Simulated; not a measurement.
# Infrared lines of SiO₂

Quartz (SiO₂) in the trigonal space group P3₁21, a = 4.917 Å and c = 5.423 Å. The modes were computed with PBE+D3(BJ) by linear response (a plane-wave cutoff of 420 eV and 6 × 6 × 4 k-points), at the computed lattice constants. Each line is drawn with a width of 8 cm⁻¹, chosen for the plot; the lines are those of transverse modes, and the longitudinal ones of polar modes lie higher.

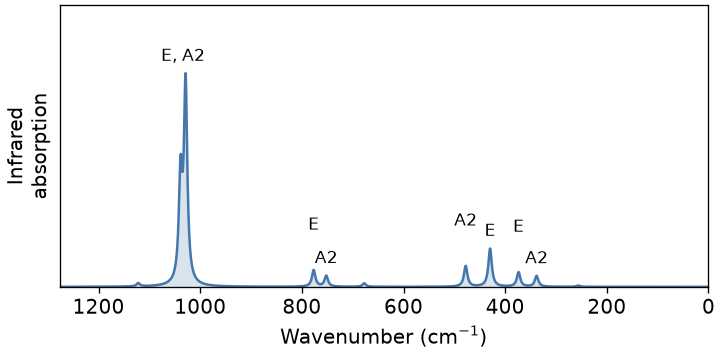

Of the 27 modes at the zone centre three are acoustic. The other 24 lie at 16 frequencies. In the infrared spectrum the E mode at 1028.8 cm⁻¹ is the strongest.

The run (DFPT phonons, PBE+D3(BJ), SiO2, 9 atoms, k-mesh 6×6×4, cutoff 420 eV) took 2.7 min on 4 threads of Intel Xeon at 2.50GHz (Skylake/Cascade Lake), shared host.
